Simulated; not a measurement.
# Band structure of CuI

CuI in the tetragonal space group P4/nmm, a = 3.957 Å and c = 6.181 Å. The bands below were computed with LDA (a plane-wave cutoff of 420 eV and 8 × 8 × 6 k-points). Dots are the computed points. Zero is the top of the valence band.

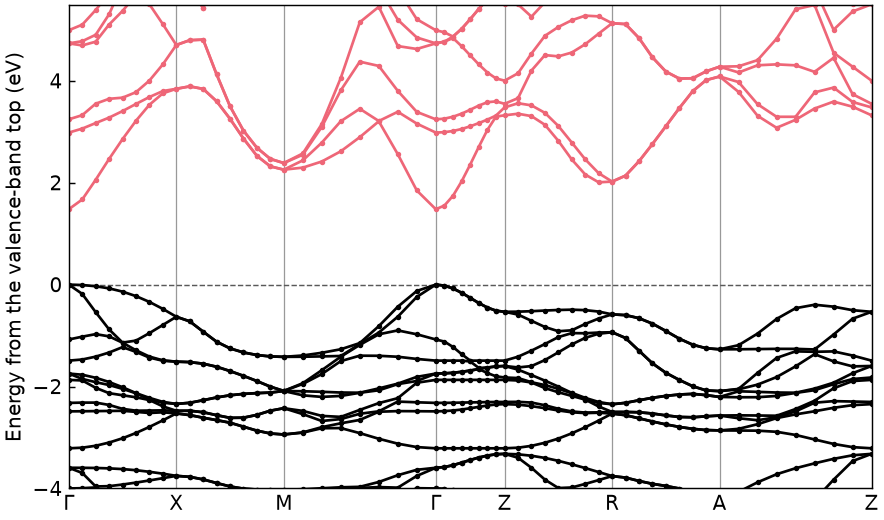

## Read from the plot

1. Where on the path does the valence band peak?
2. Where does the lowest empty state lie?
3. Is the gap on this path direct, and how large is it?

## Answers

1. At Γ.
2. At Γ.
3. Direct, 1.48 eV.

Gaps from LDA tend to fall short of measured ones, often by a third or more. Spin–orbit coupling is left out; with I in the crystal it would split and shift some of these bands, gaps included. CuI normally takes another structure (F4̄3m).

What the underlying runs cost (LDA, CuI, 4 atoms, k-mesh 8×8×6, cutoff 420 eV), all on 2 threads of Arm Neoverse V2, shared host:

| run | dense mesh | wall time |
| --- | --- | --- |
| cell relaxation | – | 42 s |
| SCF, dense-mesh levels and bands, from a saved state | 14×14×10 | 30 s |
